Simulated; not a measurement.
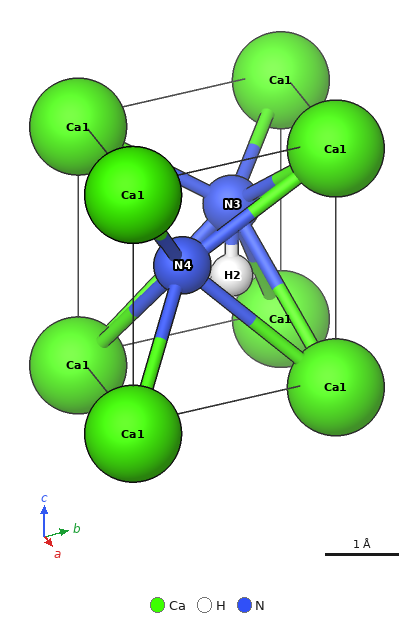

**Figure 1.** The starting structure (ball-and-stick view of the cell of the calculation, seen slightly off an axis; atoms are numbered from 1 in the order of the input).

**Geometry relaxation of CaHN$_{2}$ (part 1 of 2)**

System: CaHN$_{2}$ (4 atoms in the cell).
Method: DFT PBE, scalar-relativistic, plane waves, PAW, no spin polarisation.

The structure was made by a generator, so it may or may not be a known phase. Figures and captions count atoms from 1; the log counts them from 0 in places.

## Input file
```yaml
crystal:
  lattice:
    - [3.7378987327, 0.0, 0.0]
    - [-1.8689493664, 3.2371152593, 0.0]
    - [0.0, 0.0, 3.4030320903]
  atoms:
    - { symbol: Ca, position: [0.0, 0.0, 0.9601465602] }
    - { symbol: H, position: [0.3333333333, 0.6666666667, 0.30420423] }
    - { symbol: "N", position: [0.3333333333, 0.6666666667, 0.6025163328] }
    - { symbol: "N", position: [0.6666666667, 0.3333333333, 0.505132867] }
basis:
  ecutwfc: 420
kpoints:
  mp_grid: { grid: [15, 15, 14] }
hamiltonian:
  xc: pbe
scf:
  occupations: { method: gaussian, width: 0.1 }
output:
  forces: true
  stress: true
  eigenvalues: true
  write_density: true
  write_potential: true
  elf: true
  volumetric_format: npy
relax:
  adjacent_minimum: "off"
  f_tol: 0.01
  max_steps: 80
  cell: { stress_tol: 0.05 }
```

Run on 1 thread of Arm Neoverse V2, 24 GiB of memory available, shared host.

Launched with:
```bash
dft run input.yaml --threads 1 --pin off --max-ram 2048MiB --backend cpu --events-out ev --progress --plain --runs-dir out
```

## The program's output
```
Engine: dft, aarch64-unknown-linux-gnu
Pseudopotentials: kind: paw
Pseudopotential: Ca, paw, valence charge 10, recommended cutoff 420 eV (normal), Ca.paw
Pseudopotential: H, paw, valence charge 1, recommended cutoff 420 eV (normal), H.paw
Pseudopotential: N, paw, valence charge 5, recommended cutoff 420 eV (normal), N.paw
Functional definition: PBE
  parameter kappa = 0.804
  parameter beta = 0.06672455060314922
  exchange = pbe_x(kappa = kappa, mu = beta*pi^2/3)
  correlation = pbe_c(beta = beta)
Crystal: 4 atoms, lattice volume = 41.177 Å³
Basis set: ecut = 420 eV, 827 PW (Γ), exchange–correlation on 50×50×48 points (8 copies of the dense FFT grid, shifted against one another)
Bands: 15, of which v1, the nominal top of the filled ones, is band 11 counted from 1 (10 counted from 0)
Symmetry: 6 space group operations
Space group: P3m1 (ITA 156), of the structure as read, at distance tolerance 3.5e-5 Å
k-points: 330 of 3150 (time reversal used)
Non-local potential: Ca, projectors of the file, l = 0: 3, l = 1: 2, l = 2: 2
Non-local potential: H, projectors of the file, l = 0: 2, l = 1: 1
Non-local potential: N, projectors of the file, l = 0: 2, l = 1: 2, l = 2: 1
PAW form: soft (Blöchl's): semilocal exchange-correlation on the pseudo side does not see the compensation charge
PAW one-centre angular grid: Ca, 110 points (default); XC on 64 Gauss nodes
PAW one-centre angular grid: H, 110 points (default); XC on 64 Gauss nodes
PAW one-centre angular grid: N, 110 points (default); XC on 64 Gauss nodes
Initial density: superposition of atomic densities (neutral atoms: chi_scale 0, normalization atom), corrected by the library's trained network
Initial wavefunctions: pseudopotential atomic-orbital guess
Functional: x = pbe(κ = 0.804, μ = 0.2195149727645171), c = pbe(β = 0.06672455060314922)
SCF iter   1: F=—  HF=-2598.560975 eV  |F-HF|=—  |Δ(HF+E_count)|=         —  Δρ=1.02e-2  dr2=2.20e-2  ethr=1.77e-3  ⟨swp⟩=6.2  Hψ=30092  notcnv=0
preconditioner: auto → none  [metal: Δε(μ)=0.004 eV  Ē_g=14.865 eV  σ=0.100 eV  W_gap=0.02  n_scr=8 (ndim 8)  ℏωp=25.2 eV  f_vac=0.000  D(μ)=2.26/eV (n_scr^D=20)  sad-step TF]
SCF iter   2: F=—  HF=-2598.557146 eV  |F-HF|=—  |Δ(HF+E_count)|=   3.83e-3  Δρ=5.67e-3  dr2=9.52e-3  ethr=1.05e-4  ⟨swp⟩=1.0  Hψ=7590  notcnv=0
SCF iter   3: F=—  HF=-2598.557176 eV  |F-HF|=—  |Δ(HF+E_count)|=   2.94e-5  Δρ=3.30e-3  dr2=5.55e-3  ethr=4.54e-5  ⟨swp⟩=2.0  Hψ=9425  notcnv=0  defer=7
SCF iter   4: F=—  HF=-2598.555543 eV  |F-HF|=—  |Δ(HF+E_count)|=   1.63e-3  Δρ=8.33e-4  dr2=2.98e-4  ethr=2.64e-5  ⟨swp⟩=2.3  Hψ=6960  notcnv=0  defer=2
SCF iter   5: F=—  HF=-2598.555479 eV  |F-HF|=—  |Δ(HF+E_count)|=   6.33e-5  Δρ=2.37e-4  dr2=2.85e-5  ethr=1.42e-6  ⟨swp⟩=2.0  Hψ=8052  notcnv=0
SCF iter   6: F=—  HF=-2598.555483 eV  |F-HF|=—  |Δ(HF+E_count)|=   3.36e-6  Δρ=1.13e-4  dr2=7.63e-6  ethr=1.36e-7  ⟨swp⟩=2.4  Hψ=7269  notcnv=0
SCF iter   7: F=—  HF=-2598.555481 eV  |F-HF|=—  |Δ(HF+E_count)|=   1.69e-6  Δρ=4.92e-5  dr2=1.41e-6  ethr=3.63e-8  ⟨swp⟩=2.0  Hψ=5580  notcnv=0
SCF iter   8: F=-2598.555481 eV  HF=-2598.555481 eV  |F-HF|=3.99e-8  |Δ(HF+E_count)|=   3.94e-7  Δρ=8.93e-6  dr2=4.65e-8  ethr=4.76e-10  ⟨swp⟩=7.3  Hψ=31530  notcnv=0
SCF 1 converged in 8 iterations: F = -2598.555481 eV  dr2 = 4.65e-8
  greatest PAW one-centre occupation: 0.995 electrons in one spin orbital (limit 2), on the Ca atom at site 0 (counted from 0), in its partial waves of l = 0
relax step   1: F+E_penalty+E_count = -2598.55548060 eV  Δ(F+E_penalty+E_count) = +0.000e0 eV  max|allowed force component| = 5.196e-2 eV/Å  Δτ_max = 0.0000 Å  P = -0.297 GPa  Ω = 41.177 Å³  (8 SCF iters, dr2 threshold 1.00e-7 eV, accepted)
Crystal: 4 atoms, lattice volume = 40.926 Å³
Initial density: handed on by an earlier stage of this run
Initial wavefunctions: those handed on with the density
iter 1 solved again at ethr=7.00e-6 eV; its pass at ethr=3.10e-3 eV (dr2=1.47e-3 eV) is discarded
SCF iter   1: F=—  HF=-2598.556996 eV  |F-HF|=—  |Δ(HF+E_count)|=         —  Δρ=2.87e-3  dr2=1.21e-3  ethr=7.00e-6  ⟨swp⟩=2.0  Hψ=32139  notcnv=0
preconditioner: auto → none  [metal: Δε(μ)=0.003 eV  Ē_g=14.892 eV  σ=0.100 eV  W_gap=0.02  n_scr=8 (ndim 8)  ℏωp=25.3 eV  f_vac=0.000  D(μ)=2.23/eV (n_scr^D=20)]
SCF iter   2: F=—  HF=-2598.556811 eV  |F-HF|=—  |Δ(HF+E_count)|=   1.85e-4  Δρ=1.23e-3  dr2=1.67e-4  ethr=5.77e-6  ⟨swp⟩=2.0  Hψ=6681  notcnv=0
SCF iter   3: F=—  HF=-2598.556822 eV  |F-HF|=—  |Δ(HF+E_count)|=   1.08e-5  Δρ=3.39e-4  dr2=2.08e-5  ethr=7.95e-7  ⟨swp⟩=2.7  Hψ=7620  notcnv=0
iter 4 did not close the SCF: its close was put off for the readings that it lacked (scf_convergence_deferred on its scf_iter line)
SCF iter   4: F=-2598.556821 eV  HF=-2598.556821 eV  |F-HF|=3.83e-8  |Δ(HF+E_count)|=   9.70e-7  Δρ=4.49e-5  dr2=3.65e-7  ethr=9.92e-8  ⟨swp⟩=2.3  Hψ=7236  notcnv=0
iter 5 did not close the SCF: its close was put off for the readings that it lacked (scf_convergence_deferred on its scf_iter line)
SCF iter   5: F=-2598.556821 eV  HF=-2598.556821 eV  |F-HF|=3.96e-9  |Δ(HF+E_count)|=   1.64e-7  Δρ=9.34e-6  dr2=1.70e-8  ethr=1.74e-9  ⟨swp⟩=2.3  Hψ=7127  notcnv=0
SCF iter   6: F=-2598.556821 eV  HF=-2598.556821 eV  |F-HF|=3.51e-10  |Δ(HF+E_count)|=   7.63e-9  Δρ=2.15e-6  dr2=1.01e-9  ethr=8.10e-11  ⟨swp⟩=5.9  Hψ=27027  notcnv=0
SCF 2 converged in 6 iterations: F = -2598.556821 eV  dr2 = 1.01e-9
relax step   2: F+E_penalty+E_count = -2598.55682129 eV  Δ(F+E_penalty+E_count) = -1.341e-3 eV  max|allowed force component| = 2.498e-2 eV/Å  Δτ_max = 0.0103 Å  P = +0.086 GPa  Ω = 40.926 Å³  energy of the carried Pulay correction = +8.022e-4 eV  (6 SCF iters, dr2 threshold 4.00e-7 eV, accepted)
Crystal: 4 atoms, lattice volume = 40.880 Å³
Basis set: ecut = 420 eV, 803 PW (Γ), exchange–correlation on 50×50×48 points (8 copies of the dense FFT grid, shifted against one another)
iter 1 solved again at ethr=1.67e-6 eV; its pass at ethr=3.10e-3 eV (dr2=3.51e-4 eV) is discarded
SCF iter   1: F=—  HF=-2598.557331 eV  |F-HF|=—  |Δ(HF+E_count)|=         —  Δρ=1.66e-3  dr2=3.48e-4  ethr=1.67e-6  ⟨swp⟩=2.0  Hψ=32086  notcnv=0
preconditioner: auto → none  [metal: Δε(μ)=0.007 eV  Ē_g=14.902 eV  σ=0.100 eV  W_gap=0.04  n_scr=8 (ndim 8)  ℏωp=25.3 eV  f_vac=0.000  D(μ)=2.23/eV (n_scr^D=20)]
SCF iter   2: F=—  HF=-2598.557295 eV  |F-HF|=—  |Δ(HF+E_count)|=   3.62e-5  Δρ=7.29e-4  dr2=6.21e-5  ethr=1.65e-6  ⟨swp⟩=1.8  Hψ=6441  notcnv=0
SCF iter   3: F=—  HF=-2598.557293 eV  |F-HF|=—  |Δ(HF+E_count)|=   1.96e-6  Δρ=9.71e-5  dr2=2.03e-6  ethr=2.96e-7  ⟨swp⟩=1.3  Hψ=5534  notcnv=0
iter 4 did not close the SCF: its close was put off for the readings that it lacked (scf_convergence_deferred on its scf_iter line)
SCF iter   4: F=-2598.557293 eV  HF=-2598.557293 eV  |F-HF|=2.85e-8  |Δ(HF+E_count)|=   3.01e-7  Δρ=1.64e-5  dr2=6.68e-8  ethr=9.64e-9  ⟨swp⟩=2.0  Hψ=8089  notcnv=0
iter 5 did not close the SCF: its close was put off for the readings that it lacked (scf_convergence_deferred on its scf_iter line)
SCF iter   5: F=-2598.557293 eV  HF=-2598.557293 eV  |F-HF|=4.83e-10  |Δ(HF+E_count)|=   4.33e-9  Δρ=4.44e-6  dr2=4.83e-9  ethr=3.18e-10  ⟨swp⟩=2.9  Hψ=8180  notcnv=0
SCF iter   6: F=-2598.557293 eV  HF=-2598.557293 eV  |F-HF|=1.82e-10  |Δ(HF+E_count)|=   1.51e-9  Δρ=1.39e-6  dr2=3.33e-10  ethr=2.30e-11  ⟨swp⟩=5.2  Hψ=26423  notcnv=0
SCF 3 converged in 6 iterations: F = -2598.557293 eV  dr2 = 3.33e-10
relax step   3: F+E_penalty+E_count = -2598.55729292 eV  Δ(F+E_penalty+E_count) = -4.716e-4 eV  max|allowed force component| = 1.085e-2 eV/Å  Δτ_max = 0.0061 Å  P = +0.172 GPa  Ω = 40.880 Å³  energy of the carried Pulay correction = +9.488e-4 eV  (6 SCF iters, dr2 threshold 4.00e-7 eV, accepted)
Crystal: 4 atoms, lattice volume = 40.934 Å³
iter 1 solved again at ethr=4.72e-7 eV; its pass at ethr=3.10e-3 eV (dr2=9.90e-5 eV) is discarded
SCF iter   1: F=—  HF=-2598.557209 eV  |F-HF|=—  |Δ(HF+E_count)|=         —  Δρ=9.67e-4  dr2=9.49e-5  ethr=4.72e-7  ⟨swp⟩=1.2  Hψ=27561  notcnv=0
preconditioner: auto → none  [metal: Δε(μ)=0.006 eV  Ē_g=14.899 eV  σ=0.100 eV  W_gap=0.03  n_scr=8 (ndim 8)  ℏωp=25.3 eV  f_vac=0.000  D(μ)=2.23/eV (n_scr^D=20)]
SCF iter   2: F=—  HF=-2598.557205 eV  |F-HF|=—  |Δ(HF+E_count)|=   4.42e-6  Δρ=4.29e-4  dr2=1.72e-5  ethr=4.52e-7  ⟨swp⟩=1.0  Hψ=4979  notcnv=0
SCF iter   3: F=—  HF=-2598.557205 eV  |F-HF|=—  |Δ(HF+E_count)|=   4.03e-7  Δρ=5.13e-5  dr2=5.60e-7  ethr=8.20e-8  ⟨swp⟩=2.0  Hψ=6388  notcnv=0
iter 4 did not close the SCF: its close was put off for the readings that it lacked (scf_convergence_deferred on its scf_iter line)
SCF iter   4: F=-2598.557205 eV  HF=-2598.557205 eV  |F-HF|=2.68e-8  |Δ(HF+E_count)|=   4.89e-8  Δρ=1.22e-5  dr2=4.39e-8  ethr=2.67e-9  ⟨swp⟩=2.7  Hψ=8118  notcnv=0
iter 5 did not close the SCF: its close was put off for the readings that it lacked (scf_convergence_deferred on its scf_iter line)
SCF iter   5: F=-2598.557205 eV  HF=-2598.557205 eV  |F-HF|=4.52e-10  |Δ(HF+E_count)|=   5.01e-9  Δρ=2.70e-6  dr2=9.29e-10  ethr=2.09e-10  ⟨swp⟩=2.0  Hψ=6484  notcnv=0
SCF iter   6: F=-2598.557205 eV  HF=-2598.557205 eV  |F-HF|=1.36e-11  |Δ(HF+E_count)|=  6.74e-10  Δρ=3.98e-7  dr2=2.71e-11  ethr=4.42e-12  ⟨swp⟩=4.8  Hψ=25593  notcnv=0
SCF 4 converged in 6 iterations: F = -2598.557205 eV  dr2 = 2.71e-11
relax step   4: F+E_penalty+E_count = -2598.55720522 eV  Δ(F+E_penalty+E_count) = +8.770e-5 eV  max|allowed force component| = 6.668e-3 eV/Å  Δτ_max = 0.0039 Å  P = +0.053 GPa  Ω = 40.934 Å³  energy of the carried Pulay correction = +7.766e-4 eV  (6 SCF iters, dr2 threshold 1.01e-7 eV, accepted)
Crystal: 4 atoms, lattice volume = 40.955 Å³
iter 1 solved again at ethr=1.44e-7 eV; its pass at ethr=3.10e-3 eV (dr2=3.03e-5 eV) is discarded
SCF iter   1: F=—  HF=-2598.557144 eV  |F-HF|=—  |Δ(HF+E_count)|=         —  Δρ=5.41e-4  dr2=2.90e-5  ethr=1.44e-7  ⟨swp⟩=1.6  Hψ=28829  notcnv=0
preconditioner: auto → none  [metal: Δε(μ)=0.002 eV  Ē_g=14.897 eV  σ=0.100 eV  W_gap=0.01  n_scr=8 (ndim 8)  ℏωp=25.3 eV  f_vac=0.000  D(μ)=2.23/eV (n_scr^D=20)]
SCF iter   2: F=—  HF=-2598.557146 eV  |F-HF|=—  |Δ(HF+E_count)|=   2.40e-6  Δρ=2.38e-4  dr2=5.17e-6  ethr=1.38e-7  ⟨swp⟩=1.1  Hψ=5071  notcnv=0
SCF iter   3: F=—  HF=-2598.557147 eV  |F-HF|=—  |Δ(HF+E_count)|=   7.10e-7  Δρ=2.55e-5  dr2=9.31e-8  ethr=2.46e-8  ⟨swp⟩=1.1  Hψ=5064  notcnv=0
SCF iter   4: F=—  HF=-2598.557147 eV  |F-HF|=—  |Δ(HF+E_count)|=   2.30e-9  Δρ=5.09e-6  dr2=9.70e-9  ethr=4.43e-10  ⟨swp⟩=2.7  Hψ=8741  notcnv=0
iter 5 did not close the SCF: its close was put off for the readings that it lacked (scf_convergence_deferred on its scf_iter line)
SCF iter   5: F=-2598.557147 eV  HF=-2598.557147 eV  |F-HF|=2.96e-11  |Δ(HF+E_count)|=   1.97e-9  Δρ=1.26e-6  dr2=2.61e-10  ethr=4.62e-11  ⟨swp⟩=2.7  Hψ=8044  notcnv=0
SCF iter   6: F=-2598.557147 eV  HF=-2598.557147 eV  |F-HF|=1.09e-11  |Δ(HF+E_count)|=  1.18e-10  Δρ=2.70e-7  dr2=9.14e-12  ethr=1.24e-12  ⟨swp⟩=4.3  Hψ=23041  notcnv=0
SCF 5 converged in 6 iterations: F = -2598.557147 eV  dr2 = 9.14e-12
relax step   5: F+E_penalty+E_count = -2598.55714697 eV  Δ(F+E_penalty+E_count) = +5.825e-5 eV  max|allowed force component| = 6.436e-3 eV/Å  Δτ_max = 0.0022 Å  P = +0.004 GPa  Ω = 40.955 Å³  energy of the carried Pulay correction = +7.069e-4 eV  (6 SCF iters, accepted)
Initial wavefunctions: pseudopotential atomic-orbital guess (no wavefunctions were taken with the density)
iter 1 solved again at ethr=5.20e-6 eV; its pass at ethr=3.10e-3 eV (dr2=1.09e-3 eV) is discarded
SCF iter   1: F=—  HF=-2598.556433 eV  |F-HF|=—  |Δ(HF+E_count)|=         —  Δρ=3.68e-5  dr2=6.82e-8  ethr=5.20e-6  ⟨swp⟩=2.3  Hψ=40576  notcnv=0
eigensolver tolerance schedule: the retry pair's looser diagonalisation over-reported the residual by 16023.63 of it (diagonalisation noise at an unbounded share of the residual, at the tolerance the schedule requests for it); recorded, not acted on — ethr = c·dr2/N_el stays at c = 1.0e-1
SCF iter   2: F=—  HF=-2598.556439 eV  |F-HF|=—  |Δ(HF+E_count)|=   5.66e-6  Δρ=1.80e-5  dr2=1.45e-8  ethr=3.25e-10  ⟨swp⟩=3.1  Hψ=10455  notcnv=0
SCF iter   3: F=—  HF=-2598.556439 eV  |F-HF|=—  |Δ(HF+E_count)|=   7.89e-8  Δρ=2.96e-6  dr2=1.53e-9  ethr=6.91e-11  ⟨swp⟩=2.0  Hψ=8072  notcnv=0
SCF iter   4: F=—  HF=-2598.556439 eV  |F-HF|=—  |Δ(HF+E_count)|=  7.12e-10  Δρ=9.28e-7  dr2=1.41e-10  ethr=7.29e-12  ⟨swp⟩=2.1  Hψ=8247  notcnv=0
iter 5 did not close the SCF: its close was put off for the readings that it lacked (scf_convergence_deferred on its scf_iter line)
SCF iter   5: F=-2598.556439 eV  HF=-2598.556439 eV  |F-HF|=1.59e-11  |Δ(HF+E_count)|=  1.04e-10  Δρ=2.03e-7  dr2=1.88e-11  ethr=1.00e-12  ⟨swp⟩=2.0  Hψ=6725  notcnv=0
SCF iter   6: F=-2598.556439 eV  HF=-2598.556439 eV  |F-HF|=4.55e-13  |Δ(HF+E_count)|=  4.55e-12  Δρ=7.99e-8  dr2=1.59e-12  ethr=1.00e-12  ⟨swp⟩=5.0  Hψ=20650  notcnv=0
SCF 6 converged in 6 iterations: F = -2598.556439 eV  dr2 = 1.59e-12
relax step   6: F+E_penalty+E_count = -2598.55643920 eV  Δ(F+E_penalty+E_count) = +7.078e-4 eV  max|allowed force component| = 6.845e-3 eV/Å  Δτ_max = 0.0000 Å  P = -0.022 GPa  Ω = 40.955 Å³  stress off target by 3.42e-2 GPa  SCF on the basis re-selected at this cell (its energy is not comparable with the rows above)  (6 SCF iters)
```

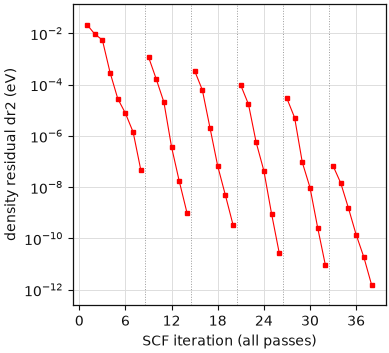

**Figure 2.** Convergence of the self-consistent field: density residual dr2 against the SCF iteration. The dotted lines part the SCF passes of the relaxation: geometry steps, rejected trials and re-solves on a re-selected basis. The 6 passes take 6 to 8 iterations each, 38 in all.

Time and hardware: the PBE cell relaxation behind this (4 atoms in its input) needed 1.8 min on one thread of Arm Neoverse V2. The machine was shared, and the program was a development build.
